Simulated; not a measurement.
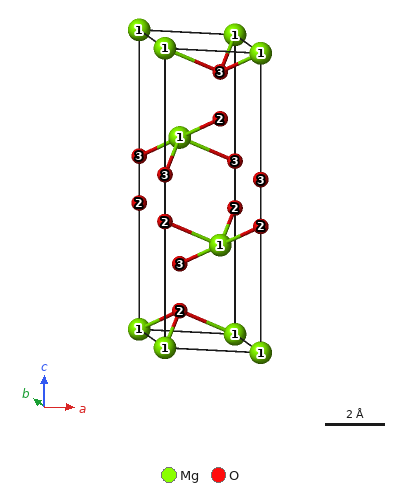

The structure (ball-and-stick view of the cell 3 times as large as that of the calculation, set on its symmetry axes, seen slightly off an axis; atoms are numbered from 1 in the order of the input).

**Single-point calculation, with input and output: MgO2**

MgO2 (3 atoms in the cell), computed with DFT, PBEsol, paw_fr, spin-orbit coupling.

The structure derives from a Materials Project entry. Figures and captions count atoms from 1; the log counts them from 0 in places.

## Input
```yaml
crystal:
  lattice:
    - [1.6822709731, 0.9712595992, 3.4530993221]
    - [-1.6822709731, 0.9712595992, 3.4530993221]
    - [0.0, -1.9425191984, 3.4530993221]
  atoms:
    - { symbol: Mg, position: [0.0, 0.0, 0.0] }
    - { symbol: O, position: [0.4217753974, 0.4217753974, 0.4217753974] }
    - { symbol: O, position: [0.5782246026, 0.5782246026, 0.5782246026] }
basis:
  ecutwfc: 420
kpoints:
  mp_grid: { grid: [12, 12, 12] }
hamiltonian:
  xc: pbesol
  pseudopotentials: { kind: paw_fr }
scf:
  occupations: { method: gaussian, width: 0.02 }
  n_extra_bands: 4
output:
  forces: true
  eigenvalues: true
  stress: true
magnetization:
  noncollinear: true
  spin_orbit: true
```

Machine: 1 thread of an x86-64 CPU, shared host.

Launch command:
```bash
dft run input.yaml --threads 1 --pin off --max-ram 1331MiB --backend cpu --events-out ev --progress --plain --runs-dir out
```

## The program's output
```
scf.n_extra_bands = 4 over 22 filled bands (N_el = 22.0): the run solves 26 bands
Engine: dft, x86_64-unknown-linux-gnu
Pseudopotentials: kind: paw_fr
Pseudopotential: Mg, paw_fr, valence charge 10, recommended cutoff 420 eV (normal), Mg.paw#standard-fr
Pseudopotential: O, paw_fr, valence charge 6, recommended cutoff 420 eV (normal), O.paw#standard-fr
Functional definition: PBEsol
  exchange = pbesol_x
  correlation = pbesol_c
non-collinear run that drives no moment, with spin-orbit: no starting moment large enough to seed its density (crystal.atoms[].spin), no starting occupations that ask for one, no magnetisation constraint and no magnetic field, so the semilocal B_xc is pinned to zero
Crystal: 3 atoms, lattice volume = 33.853 Å³
Basis set: ecut = 420 eV, 659 PW (Γ), exchange–correlation on 54×54×54 points (8 copies of the dense FFT grid, shifted against one another)
Bands: 26, of which v1, the nominal top of the filled ones, is band 22 counted from 1 (21 counted from 0)
Symmetry: 12 space group operations + 12 with time reversal
Magnetic group: BNS 166.98 (UNI 1328), of the structure as read, at distance tolerance 3.2e-5 Å
k-points: 189 of 1728
Projection manifold: j_resolved (fully-relativistic pseudo-atomic orbitals)
Non-local potential: Mg, projectors of the file, l = 0: 3, l = 1: 4, l = 2: 2
Non-local potential: O, projectors of the file, l = 0: 2, l = 1: 4, l = 2: 2
PAW form: soft (Blöchl's): semilocal exchange-correlation on the pseudo side does not see the compensation charge
PAW frozen core: Mg, regenerated for the run's functional, and the local potential with it (the file was generated under x = pbe(κ = 0.804, μ = 0.2195149727645171), c = pbe(β = 0.06672455060314922))
PAW frozen core: O, regenerated for the run's functional, and the local potential with it (the file was generated under x = pbe(κ = 0.804, μ = 0.2195149727645171), c = pbe(β = 0.06672455060314922))
PAW one-centre angular grid: Mg, 110 points (default); XC on 96 Gauss nodes
PAW one-centre angular grid: O, 110 points (default); XC on 64 Gauss nodes
Initial density: superposition of atomic densities (chi_scale 0.1, normalization cell, long waves kept (reshape's long-wave potential 0.01 eV rms))
Initial wavefunctions: pseudopotential atomic-orbital guess
Functional: x = pbesol(κ = 0.804, μ = 0.12345679012345678), c = pbesol(β = 0.046)
SCF iter   1: F=—  HF=-3034.625963 eV  |F-HF|=—  |Δ(HF+E_count)|=         —  Δρ=1.31e-1  dr2=3.19e0  dr2_m=0.00e0 (ungated)  ethr=3.10e-3  |M|=0.00e0 ∫|m|=0.00e0 μB  |m|>n=0.0e0 m-floor=0.0e0 τ_xc=0.0e0  β_m=0.30  ⟨swp⟩=8.9  Hψ=13914  notcnv=0
preconditioner: auto → none  [insulator: Δε(μ)=2.197 eV  Ē_g=12.121 eV  σ=0.020 eV  W_gap=1.00  n_scr=14 (ndim 8)  ℏωp=23.9 eV  f_vac=0.000  D(μ)=0.00/eV (n_scr^D=0)  ε∞_Penn≈4.9]
SCF iter   2: F=—  HF=-3033.674929 eV  |F-HF|=—  |Δ(HF+E_count)|=   9.51e-1  Δρ=8.09e-2  dr2=9.20e-1  dr2_m=0.00e0 (ungated)  ethr=3.10e-3  |M|=0.00e0 ∫|m|=0.00e0 μB  |m|>n=0.0e0 m-floor=0.0e0 τ_xc=0.0e0  β_m=0.45  ⟨swp⟩=3.5  Hψ=5588  notcnv=0
SCF iter   3: F=—  HF=-3033.388064 eV  |F-HF|=—  |Δ(HF+E_count)|=   2.87e-1  Δρ=2.32e-2  dr2=6.30e-2  dr2_m=0.00e0 (ungated)  ethr=3.10e-3  |M|=0.00e0 ∫|m|=0.00e0 μB  |m|>n=0.0e0 m-floor=0.0e0 τ_xc=0.0e0  β_m=0.50  ⟨swp⟩=2.1  Hψ=4735  notcnv=0
SCF iter   4: F=—  HF=-3033.383297 eV  |F-HF|=—  |Δ(HF+E_count)|=   4.77e-3  Δρ=4.52e-3  dr2=2.59e-3  dr2_m=0.00e0 (ungated)  ethr=2.86e-4  |M|=0.00e0 ∫|m|=0.00e0 μB  |m|>n=0.0e0 m-floor=0.0e0 τ_xc=0.0e0  β_m=0.56  ⟨swp⟩=2.8  Hψ=4755  notcnv=0
SCF iter   5: F=—  HF=-3033.384299 eV  |F-HF|=—  |Δ(HF+E_count)|=   1.00e-3  Δρ=6.27e-4  dr2=6.83e-5  dr2_m=0.00e0 (ungated)  ethr=1.18e-5  |M|=0.00e0 ∫|m|=0.00e0 μB  |m|>n=0.0e0 m-floor=0.0e0 τ_xc=0.0e0  β_m=0.62  ⟨swp⟩=2.0  Hψ=4986  notcnv=0
SCF iter   6: F=—  HF=-3033.384371 eV  |F-HF|=—  |Δ(HF+E_count)|=   7.22e-5  Δρ=1.63e-4  dr2=5.10e-6  dr2_m=0.00e0 (ungated)  ethr=3.11e-7  |M|=0.00e0 ∫|m|=0.00e0 μB  |m|>n=0.0e0 m-floor=0.0e0 τ_xc=0.0e0  β_m=0.72  ⟨swp⟩=2.6  Hψ=4514  notcnv=0
SCF iter   7: F=-3033.384377 eV  HF=-3033.384377 eV  |F-HF|=3.73e-8  |Δ(HF+E_count)|=   6.50e-6  Δρ=1.41e-5  dr2=2.48e-8  dr2_m=0.00e0 (ungated)  ethr=4.55e-10  |M|=0.00e0 ∫|m|=0.00e0 μB  |m|>n=0.0e0 m-floor=0.0e0 τ_xc=0.0e0  ⟨swp⟩=4.4  Hψ=13023  notcnv=0
SCF 1 converged in 7 iterations: F = -3033.384377 eV  dr2 = 2.48e-8
  greatest PAW one-centre occupation: 1.000 electrons in one spin orbital (limit 2), on the Mg atom at site 0 (counted from 0), in its partial waves of l = 0
```

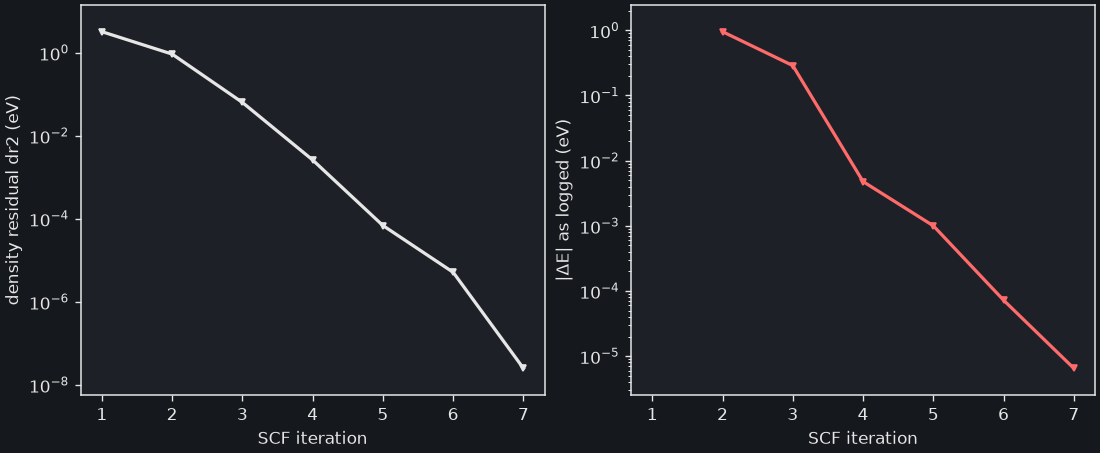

Convergence of the self-consistent field: density residual dr2 and size of the energy change against the SCF iteration. The residual falls at every step.

```
SCF converged after 7 iterations
Magnetization: |M| = 0.0000 μB,  M = (+0.0000, +0.0000, +0.0000) μB
Absolute magnetization: 0.0000 μB (∫|m|)
  site 0: m = (+0.0000, +0.0000, +0.0000) μB, |m| = 0.0000 μB  (R = 0.89 Å)
  site 1: m = (+0.0000, +0.0000, +0.0000) μB, |m| = 0.0000 μB  (R = 0.67 Å)
  site 2: m = (+0.0000, +0.0000, +0.0000) μB, |m| = 0.0000 μB  (R = 0.67 Å)
Free energy (F): -3033.384377 eV
Harris-Foulkes:  -3033.384377 eV  (|F-HF|=3.73e-8)
Internal energy: -3033.384377 eV  (E = F + TS)
E sigma→0 (E₀):  -3033.384377 eV
Fermi energy:    5.865531 eV
--- Per-component energies (eV) ---
  E_band       = -371.669236
  E_kinetic    = 420.535823
  E_local      = -2199.087679  (includes V_loc(G=0)·N_el)
  E_nonlocal   = 192.323475
  E_hartree    = 766.715633
  E_xc         = -173.338422
  E_vxc        = -222.749298  (∫ρ·V_xc dr)
  E_paw        = -584.265409  (= ΣΔE_a)
  E_vpaw       = -96.130388  (= ΣTr[D̂ρ^β])
  E_aug_tail   = 0.004634  (compensation charges beyond the density's cutoff)
  E_ewald      = -1456.401968
  E_core_change = 0.129535  (= ΣΔE_core)
  E_smearing   = -0.000000  (= −TS)
  E_closure    = -0.000000  (closes the sum)
  Σ components = -3033.384377   (vs F -3033.384377, Δ=0.00e0)
--- Forces (eV/Å), atoms counted from 1 ---
  atom   1  Mg     0.00000000     0.00000000     0.00000000
  atom   2  O      0.00000000    -0.00000000     1.99496080
  atom   3  O     -0.00000000     0.00000000    -1.99496080
  max |Σ_I F_I| component: 2.22e-16 eV/Å
--- Stress (GPa, compression-positive) ---
      -10.947305       0.000000       0.000000
        0.000000     -10.947305       0.000000
        0.000000       0.000000     -16.031817
  P = ⅓ Tr σ = -12.6421 GPa (-126.421 kbar)
--- Band table (eV; the first three rows and the last of 189) ---
  k-point 0: bands = ["-67.9170", "-67.9170", "-35.0547", "-35.0547", "-34.7820", "-34.7820", "-34.7436", "-34.7436", "-14.6547", "-14.6547", "-9.3095", "-9.3095", "-1.3066", "-1.3066", "2.5478", "2.5478", "2.5711", "2.5711", "4.1187", "4.1187", "4.1418", "4.1418", "8.5612", "8.5612", "9.2635", "9.2635"]
  k-point 1: bands = ["-67.9169", "-67.9169", "-35.0551", "-35.0551", "-34.7823", "-34.7823", "-34.7445", "-34.7445", "-14.6226", "-14.6226", "-9.3350", "-9.3350", "-1.2698", "-1.2698", "2.3506", "2.3506", "2.5439", "2.5439", "4.0961", "4.0961", "4.1318", "4.1318", "8.5297", "8.5297", "9.5616", "9.5616"]
  k-point 2: bands = ["-67.9167", "-67.9167", "-35.0563", "-35.0563", "-34.7832", "-34.7832", "-34.7468", "-34.7468", "-14.5330", "-14.5330", "-9.4055", "-9.4055", "-1.1684", "-1.1684", "1.8397", "1.8397", "2.5037", "2.5037", "4.0166", "4.0166", "4.1283", "4.1283", "8.4897", "8.4897", "10.2818", "10.2818"]
  k-point 188: bands = ["-67.9169", "-67.9169", "-35.0562", "-35.0562", "-34.7839", "-34.7839", "-34.7438", "-34.7438", "-13.9447", "-13.9447", "-10.9384", "-10.9384", "1.0680", "1.0680", "1.8673", "1.8673", "1.8878", "1.8878", "5.0467", "5.0467", "5.0742", "5.0742", "6.6473", "6.6473", "10.0657", "10.0657"]
```

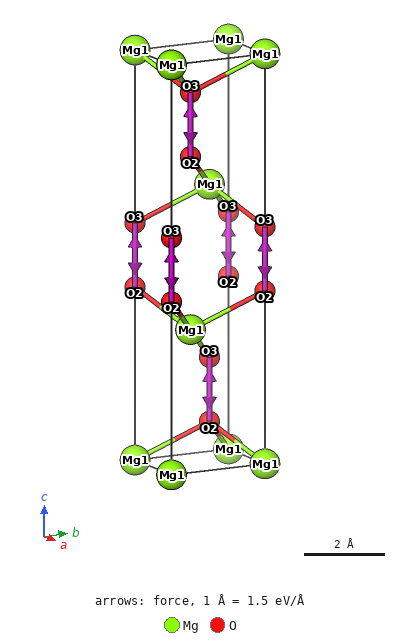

Forces on the atoms as pink arrows (ball-and-stick view of the cell 3 times as large as that of the calculation, set on its symmetry axes, seen slightly off an axis; atoms are numbered from 1 in the order of the input). The largest act on O2, O3 (1.99 eV/Å). The geometry is not a stationary point of this energy.

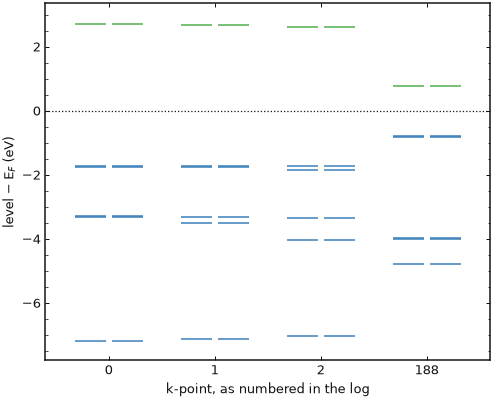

Kohn–Sham levels near the Fermi level (dotted) at the few k-points that the log prints; levels within 0.02 eV of each other stand side by side. Among these points the highest filled and lowest empty levels are 1.57 eV apart, which is the gap on the mesh.

## Results in brief

```csv
quantity,value
outcome,converged
space group (tolerance 0.01 Å),R-3m (166)
electrons treated,22
free energy,−3033.3844 eV
Fermi energy,5.866 eV
gap on the k-point mesh,1.56 eV
net moment of the cell,0.00 μB
integrated absolute moment,0.00 μB
pressure,−12.64 GPa
largest force (length of the vector),1.995 eV/Å
wall time,45 s
peak memory,0.53 GiB
```

Settings chosen away from the usual ones: scf.n_extra_bands set to 4; hamiltonian.pseudopotentials set to {"kind": "paw_fr"}; magnetization set to {"noncollinear": true, "spin_orbit": true}. The cell is under a tension of 12.6 GPa at this level, so it is not at its equilibrium volume.
